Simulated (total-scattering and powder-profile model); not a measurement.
# Lines and peaks in the powder pattern of RhSb₃

RhSb₃ in the cubic space group Im3̄, a = 9.232 Å. The scan is simulated, not measured: kinematic lines for Mo Kα₁ and Kα₂ radiation, an instrument's peak width, crystallites of 200 nm, a background and counting noise; each point is the mean of three steps.

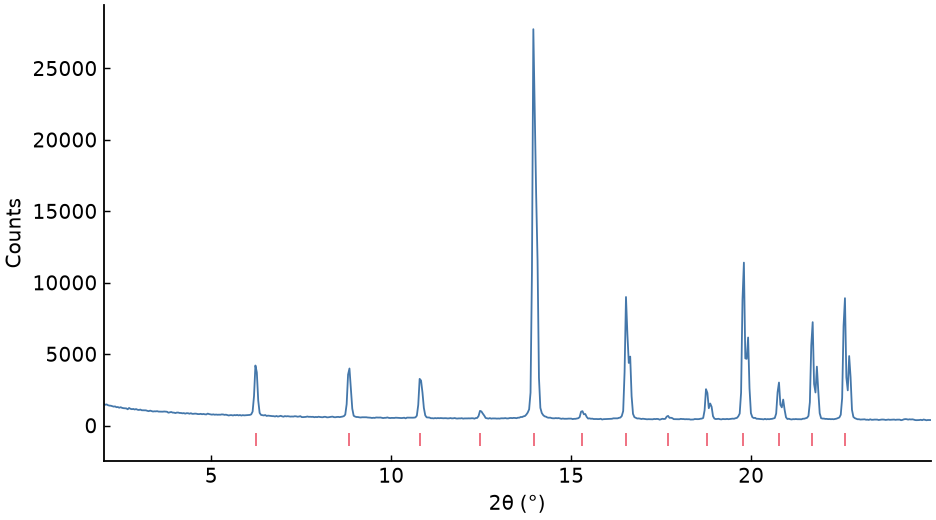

The ticks mark the lines that reach 0.4 % of the strongest; all ten that reach 3 % of the strongest form maxima of their own. The highest peak, at 13.96°, is (301) with d = 2.920 Å. Kα₂ sets a second peak of half the height beside each line, 0.14° higher for (510) at 22.6°, where a line is 0.07° wide.
